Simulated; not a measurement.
# Se_F-Ge_Y (−1) in a 64-atom cell of YF3 (Pnma), part 2 of 3

Aim: the structure, spin and electronic states of Se_F-Ge_Y in YF3 (Pnma) with charge −1. The model is a cell of 64 host atoms with 1 F and 1 Y taken out and 1 Se and 1 Ge put in.

Plane-wave PAW DFT, PBEsol; relaxation and single points of a defect supercell at fixed charge in a uniform background.

So far: Set-up; Relaxation, PBEsol.

## Step 3: Levels and charges at this geometry

Level of this step: plane-wave PAW DFT, PBEsol; single point of a charged defect supercell on the structure relaxed with PBEsol.

The relaxed structure is kept and the sampling changed to a 2×2×2 shifted mesh. This run also reports how far each state near the gap is spread, and the spin density at the nuclei.

The sampling is now a 2×2×2 shifted mesh.

Contents of qm1_M1.point/input.yaml:

```yaml
crystal:
  checkpoint: "../qm1_M1.relax.run"
  host: checkpoint
total_charge: -1
basis:
  ecutwfc: 420
  xc_grid: 2
hamiltonian:
  xc: pbesol
kpoints:
  mp_grid: { grid: [2, 2, 2], shift: [0.5, 0.5, 0.5] }
magnetization:
  spin_polarized: true
  initial_magnetization: 1
  spin_locking: { lock_magnetization: hard }
scf:
  occupations: { method: fermi_dirac, width: 0.01 }
  max_iter: 80
output:
  forces: true
  eigenvalues: true
  charged_corrections:
    epsilon: [2.82, 2.74, 2.68]
    static_epsilon: [10.04, 9.91, 15.72]
    defect_position: [0.402248, 0.347752, 0.66232]
  eigenstates: { localisation: true }
  populations: true
  efg: {}
  band_densities: [{ bands: [v1, v1] }, { bands: [c1, c1] }]
  write_density: true
  write_potential: true
  volumetric_format: npy
checkpoint:
  read: "../qm1_M1.relax.run"
  write: "../qm1_M1.point.run"
  compress: false
  write_wavefunctions: false
  write_every: 100000
```

Command:

```
$ dft run input.yaml --threads 4 --pin off --max-ram 6594MiB --backend cpu --events-out ev --progress --plain --runs-dir out
```

Numbers of over 12 decimals in the logs are rounded to 6 here.

Output:

```text
[...]
crystal.checkpoint: the structure is that of <dir>, a `relax` run, at its step 16: its result, under pbesol at a charge of -1 e; 64 atoms read, 0 with a starting moment; crystal.structure_sha256 for this input is
Y: output.efg is read without spin–orbit coupling, which moves field gradients at and beside such atoms by some per cent and up to a factor of two; PAW files take it under magnetization.noncollinear and magnetization.spin_orbit
[...]
Crystal: 64 atoms, lattice volume = 756.720 Å³
Basis set: ecut = 420 eV, 14795 PW (Γ), exchange–correlation on 128×128×120 points (8 copies of the dense FFT grid, shifted against one another)
Bands: 327, of which v1, the nominal top of the filled ones, is band 263 counted from 1 (262 counted from 0)
Symmetry: 1 space group operations
[...]
k-points: 4 of 8 (time reversal used)
[...]
Stability of the state it starts from, as read at its close in the collinear treatment: not read negative (Ritz values of 1 − χ₀K, real part plus size of imaginary part, from 1.1 to 1.6, by its mixing steps under no symmetry); [...]
Starting moments: Σ|m| = 1 μB on 64 of 64 sites; this step starts from the density that it was given
[...]
iter 1 solved again at ethr=1.08e-7 eV; its pass at ethr=3.10e-3 eV (dr2=5.67e-4 eV) is discarded
[...]
SCF iter   7: F=-104334.964797 eV  HF=-104334.964797 eV  |F-HF|=5.24e-10  |Δ(HF+E_count)|=   2.10e-9  Δρ=2.56e-7 (↑2.45e-7 ↓2.56e-7)  dr2=1.64e-9  dr2_m=1.20e-10  M=1.000 μB ∫|m|=1.104 μB  ethr=5.19e-12  ⟨swp⟩=6.0  Hψ=12212  notcnv=0
SCF 1 converged in 7 iterations: F = -104334.964797 eV  dr2 = 1.64e-9
[...]
SCF converged after 7 iterations
[...]
Magnetization: 1.0000 μB (263.0000 up, 262.0000 down)
Absolute magnetization: 1.0715 μB (∫|ρ↑−ρ↓|, with the PAW one-centre terms)
[...]
Per-site moments (μB) at R_I (Å): [(0.00185072, 0.920583), (0.000577499, 0.913002), (0.000101114, 0.929455), [... 61 left out ...]
Free energy (F): -104334.964797 eV
[...]
Internal energy: -104334.964797 eV  (E = F + TS)
E sigma→0 (E₀):  -104334.964797 eV
Fermi energy:    9.317571 (↑ 11.046336, ↓ 9.214172) eV
[...]
--- Forces (eV/Å), atoms counted from 1 ---
  atom   1  Y     -0.00373198    -0.01158808    -0.00851122
  atom   2  Y     -0.00719697     0.00349306     0.00805689
  [... 8 atoms left out ...]
  atom  11  F      0.01437242     0.00656791    -0.01013709
  [... 16 atoms left out ...]
  atom  28  F      0.02897241    -0.01125567    -0.01539100
  [... 8 atoms left out ...]
  atom  37  Ge    -0.01970001     0.00568934    -0.00891323
  [... 3 atoms left out ...]
  atom  41  F     -0.00697899     0.00349236     0.00276151
  [... 5 atoms left out ...]
  atom  47  F      0.00078842    -0.00031688     0.02075812
  [... 3 atoms left out ...]
  atom  51  Se     0.01477652     0.01083929    -0.01448705
  [... 4 atoms left out ...]
  atom  56  F     -0.01347490    -0.00743809     0.00257481
  [... 1 atom left out ...]
  atom  58  F      0.00369042     0.02028321     0.03467806
  [... 1 atom left out ...]
  atom  60  F      0.00551017    -0.01388795     0.01126497
  [... 2 atoms left out ...]
  atom  63  F     -0.00228425    -0.00181427     0.00435816
  [... 1 atom left out ...]
  max |Σ_I F_I| component: 1.40e-5 eV/Å
--- PAW observables at the nuclei: V_zz in 10²¹ V/m², potentials from the cell's mean, atoms counted from 1 ---
  [... 20 lines on atoms farther from the defect left out ...]
  atom  11  F  V_zz =    -5.479301   η = 0.4492   by run symmetry: allowed
            electrostatic potential = -739.982145 V   contact ρ = 3108.971171 e/Å³   contact ρ_s (e/Å³): all electrons +0.005576, valence +0.006154
  [... 32 lines on atoms farther from the defect left out ...]
  atom  28  F  V_zz =    -5.599004   η = 0.5751   by run symmetry: allowed
[...]
atom  37  Ge V_zz =   -13.595205   η = 0.3704   by run symmetry: allowed
[...]
atom  41  F  V_zz =    +7.322433   η = 0.9045   by run symmetry: allowed
[...]
atom  47  F  V_zz =    +6.482377   η = 0.5051   by run symmetry: allowed
[...]
atom  51  Se V_zz =   +48.845131   η = 0.0744   by run symmetry: allowed
[...]
atom  56  F  V_zz =    +8.105068   η = 0.9432   by run symmetry: allowed
[...]
atom  58  F  V_zz =    -4.184831   η = 0.6392   by run symmetry: allowed
[...]
atom  60  F  V_zz =    -5.170459   η = 0.8165   by run symmetry: allowed
[...]
atom  63  F  V_zz =    -5.389479   η = 0.7316   by run symmetry: allowed
[...]
F Makov-Payne    = n/a  (the rows are of the electrons' constant alone; dft place-levels tells what screens the charge)
[...]
--- Band table (eV; the first three rows and the last of 8) ---
[...]
[... further k-points left out ...]
--- Löwdin populations: 64 sites ---
  site symbol       q [e]    m [muB]
     0      Y      9.7902     0.0058
     1      Y      9.6573     0.0028
  [... 8 atoms left out ...]
    10      F      7.4254     0.0004
  [... 16 atoms left out ...]
    27      F      7.4262     0.0018
  [... 8 atoms left out ...]
    36     Ge     13.0229     0.3872
  [... 3 atoms left out ...]
    40      F      7.4158     0.0067
  [... 5 atoms left out ...]
    46      F      7.4315     0.0016
  [... 3 atoms left out ...]
    50     Se     16.1296     0.3579
  [... 4 atoms left out ...]
    55      F      7.4334     0.0109
  [... 1 atom left out ...]
    57      F      7.4468    -0.0002
  [... 1 atom left out ...]
    59      F      7.4251     0.0386
  [... 2 atoms left out ...]
    62      F      7.4337     0.0116
  [... 1 atom left out ...]
  spilling = 0.002746 (of n_electrons = 525.000000)
--- Band densities, each state counted as filled ---
  window                                       electrons  max residual (eV)  cut levels
  bands: [v1, v1]                    1.000000 + 1.000000             1.3e-4           0
  bands: [c1, c1]                    1.000000 + 1.000000             1.9e-4           0
```

Elapsed: 2.7 min, on 4 threads of Arm Neoverse V2, shared host; peak memory 4.9 GiB.

Reading the cycles: dr2 is the Hartree energy of the density residual (eV), the measure of convergence; HF is the Harris–Foulkes estimate of the energy, which meets the free energy F at convergence.

Under PBEsol at a 2×2×2 shifted mesh the largest force component on this structure is 0.06 eV/Å.

States next to the filling edge at the first k-point, on the run's own zero (eigenstates.tsv). The participation number counts the atoms that a state is spread over, of 64; bands count from 0.

| spin | band | energy (eV) | occupation | participation | largest share on | share |
| --- | --- | --- | --- | --- | --- | --- |
| down | 256 | 5.686 | 1.00 | 17.6 | F42 | 0.13 |
| down | 257 | 5.761 | 1.00 | 13.2 | F47 | 0.19 |
| down | 258 | 5.824 | 1.00 | 4.7 | F47 | 0.42 |
| down | 259 | 6.294 | 1.00 | 10.5 | Ge37 | 0.19 |
| down | 260 | 8.496 | 1.00 | 2.6 | Se51 | 0.61 |
| down | 261 | 8.806 | 1.00 | 2.5 | Se51 | 0.63 |
| down | 262 | 9.620 | 0.00 | 4.8 | Se51 | 0.33 |
| down | 263 | 13.279 | 0.00 | 9.2 | Ge37 | 0.27 |
| down | 264 | 13.487 | 0.00 | 11.9 | Ge37 | 0.25 |
| down | 265 | 13.626 | 0.00 | 16.3 | Y2 | 0.18 |
| down | 266 | 13.702 | 0.00 | 16.0 | Y8 | 0.18 |
| up | 257 | 5.753 | 1.00 | 12.5 | F47 | 0.21 |
| up | 258 | 5.817 | 1.00 | 4.9 | F47 | 0.42 |
| up | 259 | 6.140 | 1.00 | 12.0 | Ge37 | 0.15 |
| up | 260 | 8.350 | 1.00 | 2.6 | Se51 | 0.61 |
| up | 261 | 8.667 | 1.00 | 2.4 | Se51 | 0.63 |
| up | 262 | 9.016 | 1.00 | 4.9 | Se51 | 0.31 |
| up | 263 | 13.085 | 0.00 | 7.4 | Ge37 | 0.32 |
| up | 264 | 13.298 | 0.00 | 7.4 | Ge37 | 0.34 |
| up | 265 | 13.614 | 0.00 | 16.9 | Y2 | 0.16 |
| up | 266 | 13.692 | 0.00 | 14.5 | Y8 | 0.20 |
| up | 267 | 13.736 | 0.00 | 24.2 | Y5 | 0.14 |

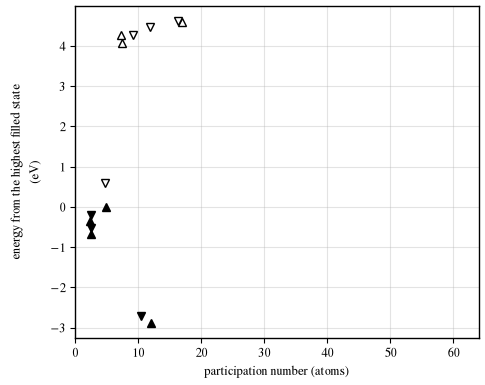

States next to the filling edge at the first k-point: energy against spread. Filled marks are occupied, open marks empty; triangles up and down are the spins.

Under PBEsol at the first k-point of a 2×2×2 shifted mesh, the highest filled state is spin up, spread over 5 of 64 atoms, and the lowest empty one, 0.60 eV above it, is spin down, spread over 5 of 64 atoms.

Valence electrons by atom (Löwdin), nearest atoms first, with the excess over far atoms of the same element, which can also hold differences between inequivalent host sites (the log counts sites from 0):

| atom | distance from the centre (Å) | electrons | excess |
| --- | --- | --- | --- |
| Se51 | 1.05 | 16.130 | - |
| Ge37 | 1.33 | 13.023 | - |
| F41 | 2.33 | 7.416 | -0.014 |
| F63 | 2.38 | 7.434 | 0.004 |
| F47 | 2.57 | 7.432 | 0.002 |
| F58 | 2.68 | 7.447 | 0.017 |
| F56 | 2.69 | 7.433 | 0.004 |
| F11 | 3.02 | 7.425 | -0.004 |

The largest moments in the atoms' spheres: Se51 0.22, Ge37 0.16, F43 0.06, F60 0.04, F15 0.04, F19 0.02 μB.

Contact couplings A = (2/3) μ0 ge μB gN μN ρs / (2S h), for each element's most abundant magnetic isotope:

| atom | isotope | distance from the centre (Å) | contact spin density (e/Å³) | A (MHz) |
| --- | --- | --- | --- | --- |
| Ge37 | 73Ge | 1.33 | 31.9 | -739.8 |
| F43 | 19F | 3.35 | 0.747 | 465.5 |
| F60 | 19F | 3.32 | 0.458 | 285.5 |
| F15 | 19F | 3.64 | 0.282 | 175.7 |
| F19 | 19F | 3.51 | 0.177 | 110.1 |
| F56 | 19F | 2.69 | 0.120 | 74.6 |
| F63 | 19F | 2.38 | 0.0462 | 28.8 |
| Se51 | 77Se | 1.05 | 0.137 | 17.4 |
| F30 | 19F | 5.64 | 0.0208 | 13.0 |
| F41 | 19F | 2.33 | 0.0201 | 12.6 |

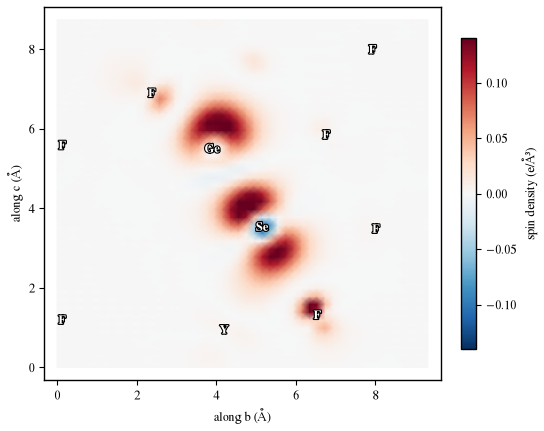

Spin density in the bc plane at fractional x = 0.402, through the centre, with atoms of Y and F and Ge and Se within 0.45 Å of it.

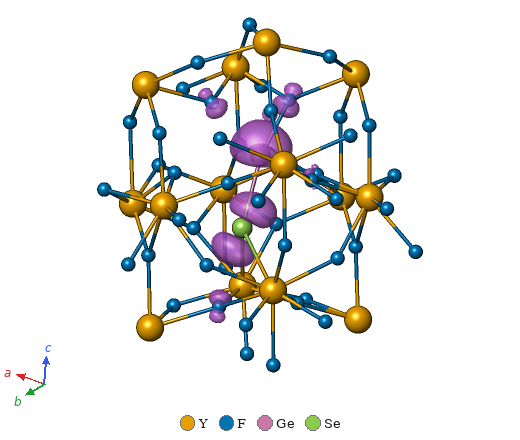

Surfaces of spin density = ±0.049 e/Å³, which hold about 50 % of the integral of its size. The two colours are the two signs. Atoms within 5.5 Å of the centre are drawn.

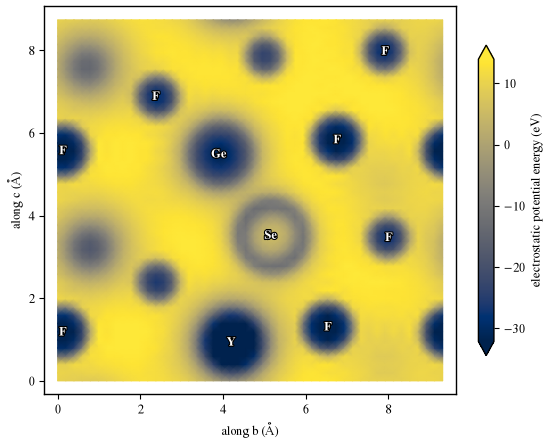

Electrostatic potential energy in the bc plane at fractional x = 0.402, through the centre, with atoms of Y and F and Ge and Se within 0.45 Å of it. With pseudopotentials it is smooth inside the atoms' cores, unlike the true potential.

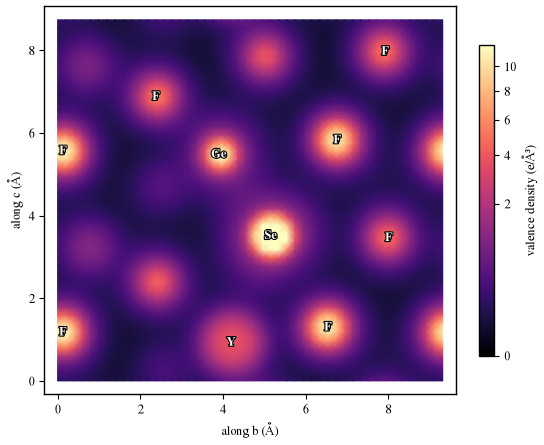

Valence density in the bc plane at fractional x = 0.402, through the centre, with atoms of Y and F and Ge and Se within 0.45 Å of it. It is the smooth field of the valence electrons, not physical close to the nuclei. The colour scale is stretched toward low values.

[end of part 2 of 3]

[Logs are printed without paths, hosts, clocks, repeated set-up lines and the standing remarks that a program may print on its own settings, such as how far it seeks lower states.]

[Hosts, paths, dates, database ids (printed as entryN), source tags and the programs' standing remarks are cut or masked in the printed files.]

[A defect's name tells the site on which it was built; relaxed atoms can leave that site.]

[For some hosts the program warned that the k-mesh of the response run may be too coarse for force constants and the static dielectric constant; such warnings are not shown here.]
